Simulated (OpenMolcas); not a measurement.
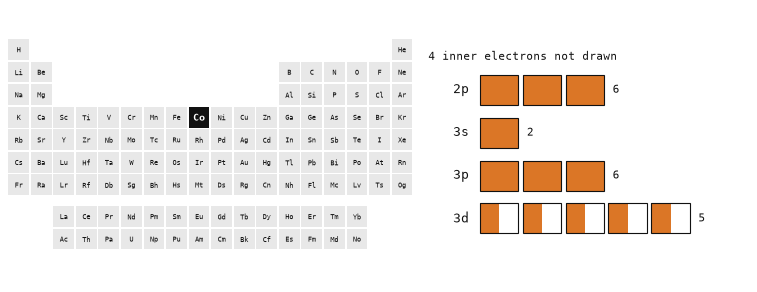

Left, the place of cobalt in the periodic table; right, the outer shells of the leading configuration of the lowest level: a box for each of the 2l + 1 orbitals, shaded by the share of the shell that is filled, with the electron count at the right.

**Multiconfigurational calculation: Co⁴⁺ (part 1 of 2)**

Co⁴⁺, among 6 point charges of −2.2 e at 2 Å, trigonal prism (D3h), axial distortion 0.88, whose field is part of the energies. Computed at this level: state-averaged CASSCF, active space 5 electrons in the shell 3d, basis ANO-RCC-VDZP, DKH2 scalar Hamiltonian, spin-orbit coupling by RASSI with atomic mean-field integrals (OpenMolcas).

## Results in brief

- outcome: converged
- energy of the lowest spin-free term: −1402.01015 hartree
- energy of the lowest spin-orbit level: −1402.01038 hartree
- largest spread among components of a term: 0.0 cm⁻¹
- hardware: 1 thread of AMD EPYC (Zen 5), 176 GiB of memory available, shared host
- wall time: 18 s

## Remarks

Without dynamic correlation the splittings between terms come out too large, often by 20 to 50 %. To bear in mind: point charges lack covalency, field too small at true ligand charges; small active space favours high spin, ground spin may be wrong.

## Input
```
&GATEWAY
Coord
1

Co 0.0 0.0 0.0
Basis=ANO-RCC-VDZP
Group=NoSym
NoMove
AngMom=0.0 0.0 0.0
AMFI
XField
6 Angstrom 0
1.369298 0.000000 1.457746 -2.200000
-0.684649 1.185847 1.457746 -2.200000
-0.684649 -1.185847 1.457746 -2.200000
1.369298 0.000000 -1.457746 -2.200000
-0.684649 1.185847 -1.457746 -2.200000
-0.684649 -1.185847 -1.457746 -2.200000
&SEWARD
&RASSCF
FileOrb=start.orb
Symmetry=1
Spin=6
nActEl=5 0 0
Inactive=9
Ras2=5
CIRoot=1 1 1
SDav=1
CIMx=300
Iter=120 100
PrWF=0.3
OrbListing=Nothing
MaxOrb=0
>>> COPY $Project.JobIph JOB001
&RASSCF
FileOrb=start.orb
Symmetry=1
Spin=4
nActEl=5 0 0
Inactive=9
Ras2=5
CIRoot=24 24 1
SDav=24
CIMx=300
Iter=120 100
PrWF=0.3
OrbListing=Nothing
MaxOrb=0
>>> COPY $Project.JobIph JOB002
&RASSCF
FileOrb=start.orb
Symmetry=1
Spin=2
nActEl=5 0 0
Inactive=9
Ras2=5
CIRoot=75 75 1
SDav=75
CIMx=300
Iter=120 100
PrWF=0.3
OrbListing=Nothing
MaxOrb=0
>>> COPY $Project.JobIph JOB003
&RASSI
NrOfJobIphs=3 1 24 75
1
1 2 3 4 5 6 7 8 9 10 11 12 13 14 15 16 17 18 19 20 21 22 23 24
1 2 3 4 5 6 7 8 9 10 11 12 13 14 15 16 17 18 19 20 21 22 23 24 25 26 27
28 29 30 31 32 33 34 35 36 37 38 39 40 41 42 43 44 45 46 47 48 49 50 51
52 53 54 55 56 57 58 59 60 61 62 63 64 65 66 67 68 69 70 71 72 73 74 75
IphNames
JOB001
JOB002
JOB003
EJob
SpinOrbit
DIPRint=1.0
SOCoupling=1000.0
Subsets=2
Property=9
'ANGMOM' 1 'ANGMOM' 2 'ANGMOM' 3 'MLTPL  1' 1 'MLTPL  1' 2 'MLTPL  1' 3
'AMFI' 1 'AMFI' 2 'AMFI' 3
SOProperty=3
'ANGMOM' 1 'ANGMOM' 2 'ANGMOM' 3
```

The file start.orb holds starting orbitals from an earlier step. A driver script formed the levels outside the program, from RASSI's spin-orbit matrix and the active-space energies, averaged over the components of each term or state.

Run as:
```bash
OMP_NUM_THREADS=1 MOLCAS_MEM=1689 MOLCAS_PROJECT=a pymolcas a.inp > a.log  # once for each step of the input, in one work folder
```

## The program's output (extracts)
```
--- SEWARD ---
Basis set label: CO.ANO-RCC...5S4P2D1F.

      Electronic valence basis set:
      ------------------
      Associated Effective Charge  27.000000 au
      Associated Actual Charge     27.000000 au
      Nuclear Model: Point charge

      Shell  nPrim  nBasis  Cartesian Spherical Contaminant
         s      21       5        X
         p      15       4        X
         d      10       2                 X
         f       6       1                 X
                  Relativistic Douglas-Kroll-Hess integrals:
                    - DKH order of Hamiltonian: 2
                    - DKH order of Properties : 0
                  Atomic mean-field integrals
--- RASSCF ---
Wave function specifications:
      -----------------------------

      Number of closed shell electrons          18
      Number of electrons in active shells       5
      Max number of holes in RAS1 space          0
      Max nr of electrons in RAS3 space          0
      Number of inactive orbitals                9
      Number of active orbitals                  5
      Number of secondary orbitals              20
      Spin quantum number                      2.5
      State symmetry                             1
Orbital specifications:
      -----------------------

      Symmetry species                           1
                                                 a
      Frozen orbitals                            0
      Inactive orbitals                          9
      Active orbitals                            5
      RAS1 orbitals                              0
      RAS2 orbitals                              5
      RAS3 orbitals                              0
      Secondary orbitals                        20
      Deleted orbitals                           0
      Number of basis functions                 34
      Number of CSFs                             1
      Number of root(s) required                 1
      Iter CI   SX   CI       RASSCF       Energy    max ROT     max BLB   max BLB  Level Ln srch  Step   QN
          iter iter root      energy       change     param      element    value   shift minimum  type update
 Nr of preliminary CI iterations:   1
      Total energies have been shifted. Add                -1000.00 au
        1   1    7    1  -401.24233798    0.00E+00  -2.26E-01*   9  22 1 -7.48E-01*  0.00   0.00    SX    NO
        2   1    8    1  -401.97980844   -7.37E-01*  2.68E-02    7  20 1  3.26E-01*  0.34   0.00    SX    NO
        3   1    7    1  -402.00766997   -2.79E-02* -1.69E-02   11  24 1  3.59E-02*  0.23   0.00    SX    NO
        4   1    7    1  -402.00981137   -2.14E-03* -5.04E-03    7  20 1  2.64E-02*  0.27   0.00    SX    NO
        5   1    6    1  -402.01009955   -2.88E-04* -1.55E-03    9  22 1 -7.88E-03*  0.26   0.73    QN   YES
        6   1    5    1  -402.01014559   -4.60E-05* -1.13E-04    7  20 1  2.06E-04*  0.26   1.01    QN   YES
        7   1    5    1  -402.01014564   -5.05E-08* -5.23E-05    7  20 1  4.92E-05   0.26   1.08    QN   YES
        8   1    4    1  -402.01014564   -3.06E-09  -1.38E-05    7  20 1 -1.03E-05   0.26   0.83    QN   YES
      Convergence after  8 iterations
        9   1    4    1  -402.01014564   -2.73E-10  -1.38E-05    7  14 1  3.06E-06   0.26   0.83    QN   YES
      Natural orbitals and occupation numbers for root  1
      sym 1:   1.000000   1.000000   1.000000   1.000000   1.000000
::    RASSCF root number  1 Total energy:  -1402.01014564
--- RASSCF ---
Wave function specifications:
      -----------------------------

      Number of closed shell electrons          18
      Number of electrons in active shells       5
      Max number of holes in RAS1 space          0
      Max nr of electrons in RAS3 space          0
      Number of inactive orbitals                9
      Number of active orbitals                  5
      Number of secondary orbitals              20
      Spin quantum number                      1.5
      State symmetry                             1
Orbital specifications:
      -----------------------

      Symmetry species                           1
                                                 a
      Frozen orbitals                            0
      Inactive orbitals                          9
      Active orbitals                            5
      RAS1 orbitals                              0
      RAS2 orbitals                              5
      RAS3 orbitals                              0
      Secondary orbitals                        20
      Deleted orbitals                           0
      Number of basis functions                 34
      Number of CSFs                            24
      Number of root(s) required                24
      Iter CI   SX   CI       RASSCF       Energy    max ROT     max BLB   max BLB  Level Ln srch  Step   QN
          iter iter root      energy       change     param      element    value   shift minimum  type update
 Nr of preliminary CI iterations:   1
      Total energies have been shifted. Add                -1000.00 au
        1   1    7    0  -401.76497653    0.00E+00  -1.27E-02   11  24 1 -2.53E-02*  0.26   0.00    SX    NO
        2   1    7    0  -401.76623469   -1.26E-03* -2.50E-03    9  22 1 -1.85E-02*  0.23   0.00    SX    NO
        3   1    6    0  -401.76634325   -1.09E-04*  1.40E-03    9  22 1  4.09E-03*  0.24   0.00    SX    NO
        4   1    6    0  -401.76635770   -1.45E-05* -4.71E-04    9  22 1 -2.12E-03*  0.24   0.00    SX    NO
        5   1    6    0  -401.76635982   -2.12E-06*  1.42E-04    9  22 1  7.37E-04*  0.24   0.72    QN   YES
        6   1    3    0  -401.76636020   -3.80E-07* -2.10E-06    9  22 1 -9.67E-06   0.24   1.00    QN   YES
        7   1    2    0  -401.76636020   -9.41E-11   3.78E-07    9  22 1 -1.93E-06   0.24   1.22    QN   YES
      Convergence after  7 iterations
        8   1    2    0  -401.76636020   -2.27E-12   3.78E-07    7  14 1 -9.44E-08   0.24   1.22    QN   YES
      Natural orbitals and occupation numbers for root  1
      sym 1:   1.230052   0.769948   1.000000   1.230051   0.769949
      Natural orbitals and occupation numbers for root  2
      sym 1:   1.230060   0.769940   1.000000   1.230060   0.769940
      Natural orbitals and occupation numbers for root  3
      sym 1:   1.271623   1.000000   0.728377   1.000001   1.000000
::    RASSCF root number  1 Total energy:  -1401.82594064
::    RASSCF root number  2 Total energy:  -1401.82593794
::    RASSCF root number  3 Total energy:  -1401.82150884
::    RASSCF root number  4 Total energy:  -1401.82150884
::    RASSCF root number  5 Total energy:  -1401.82001959
::    RASSCF root number  6 Total energy:  -1401.82001959
::    RASSCF root number  7 Total energy:  -1401.81959196
::    RASSCF root number  8 Total energy:  -1401.81959196
::    RASSCF root number  9 Total energy:  -1401.81658804
::    RASSCF root number 10 Total energy:  -1401.80034578
::    RASSCF root number 11 Total energy:  -1401.80034578
::    RASSCF root number 12 Total energy:  -1401.78933545
::    RASSCF root number 13 Total energy:  -1401.77573442
::    RASSCF root number 14 Total energy:  -1401.77573442
::    RASSCF root number 15 Total energy:  -1401.77378480
::    RASSCF root number 16 Total energy:  -1401.76236462
::    RASSCF root number 17 Total energy:  -1401.76236462
::    RASSCF root number 18 Total energy:  -1401.68623370
::    RASSCF root number 19 Total energy:  -1401.68005066
::    RASSCF root number 20 Total energy:  -1401.68005066
::    RASSCF root number 21 Total energy:  -1401.68000798
::    RASSCF root number 22 Total energy:  -1401.68000504
::    RASSCF root number 23 Total energy:  -1401.67778976
::    RASSCF root number 24 Total energy:  -1401.67778976
--- RASSCF ---
Wave function specifications:
      -----------------------------

      Number of closed shell electrons          18
      Number of electrons in active shells       5
      Max number of holes in RAS1 space          0
      Max nr of electrons in RAS3 space          0
      Number of inactive orbitals                9
      Number of active orbitals                  5
      Number of secondary orbitals              20
      Spin quantum number                      0.5
      State symmetry                             1
Orbital specifications:
      -----------------------

      Symmetry species                           1
                                                 a
      Frozen orbitals                            0
      Inactive orbitals                          9
      Active orbitals                            5
      RAS1 orbitals                              0
      RAS2 orbitals                              5
      RAS3 orbitals                              0
      Secondary orbitals                        20
      Deleted orbitals                           0
      Number of basis functions                 34
      Number of CSFs                            75
      Number of root(s) required                75
      Iter CI   SX   CI       RASSCF       Energy    max ROT     max BLB   max BLB  Level Ln srch  Step   QN
          iter iter root      energy       change     param      element    value   shift minimum  type update
 Nr of preliminary CI iterations:   1
      Total energies have been shifted. Add                -1000.00 au
        1   1    7    0  -401.62092592    0.00E+00  -7.47E-03   12  25 1 -1.53E-02*  0.23   0.00    SX    NO
        2   1    6    0  -401.62138574   -4.60E-04* -1.40E-03    9  22 1 -1.14E-02*  0.22   0.00    SX    NO
        3   1    6    0  -401.62142745   -4.17E-05* -8.36E-04    9  22 1  2.64E-03*  0.23   0.00    SX    NO
        4   1    6    0  -401.62143326   -5.80E-06* -2.82E-04    9  22 1 -1.37E-03*  0.22   0.00    SX    NO
        5   1    5    0  -401.62143415   -8.90E-07* -8.70E-05    9  22 1  4.91E-04*  0.22   0.72    QN   YES
        6   1    3    0  -401.62143431   -1.67E-07*  1.33E-06    9  22 1 -6.12E-06   0.22   1.00    QN   YES
        7   1    2    0  -401.62143431   -3.18E-11  -2.32E-07    9  22 1 -1.20E-06   0.22   1.27    QN   YES
      Convergence after  7 iterations
        8   1    2    0  -401.62143431    1.36E-12  -2.32E-07   12  25 1 -4.49E-08   0.22   1.27    QN   YES
      Natural orbitals and occupation numbers for root  1
      sym 1:   1.386300   0.653423   1.308277   0.998907   0.653093
      Natural orbitals and occupation numbers for root  2
      sym 1:   1.386300   0.653093   1.308277   0.998907   0.653423
      Natural orbitals and occupation numbers for root  3
      sym 1:   1.156403   0.767763   1.151667   1.156403   0.767763
::    RASSCF root number  1 Total energy:  -1401.74174879
::    RASSCF root number  2 Total energy:  -1401.74174879
::    RASSCF root number  3 Total energy:  -1401.74106552
::    RASSCF root number  4 Total energy:  -1401.74105600
::    RASSCF root number  5 Total energy:  -1401.74028401
::    RASSCF root number  6 Total energy:  -1401.74028401
::    RASSCF root number  7 Total energy:  -1401.73966205
::    RASSCF root number  8 Total energy:  -1401.73844825
::    RASSCF root number  9 Total energy:  -1401.73844825
::    RASSCF root number 10 Total energy:  -1401.73639957
::    RASSCF root number 11 Total energy:  -1401.73639957
::    RASSCF root number 12 Total energy:  -1401.73607136
::    RASSCF root number 13 Total energy:  -1401.73607136
::    RASSCF root number 14 Total energy:  -1401.71073437
::    RASSCF root number 15 Total energy:  -1401.71073437
::    RASSCF root number 16 Total energy:  -1401.70497483
::    RASSCF root number 17 Total energy:  -1401.70496128
::    RASSCF root number 18 Total energy:  -1401.70249608
::    RASSCF root number 19 Total energy:  -1401.70249608
::    RASSCF root number 20 Total energy:  -1401.69954854
::    RASSCF root number 21 Total energy:  -1401.69783811
::    RASSCF root number 22 Total energy:  -1401.69736017
::    RASSCF root number 23 Total energy:  -1401.69736017
::    RASSCF root number 24 Total energy:  -1401.69090914
::    RASSCF root number 25 Total energy:  -1401.69090913
::    RASSCF root number 26 Total energy:  -1401.68738863
::    RASSCF root number 27 Total energy:  -1401.68738863
::    RASSCF root number 28 Total energy:  -1401.68692398
::    RASSCF root number 29 Total energy:  -1401.68691756
::    RASSCF root number 30 Total energy:  -1401.68449869
```

(Continued in part 2.)
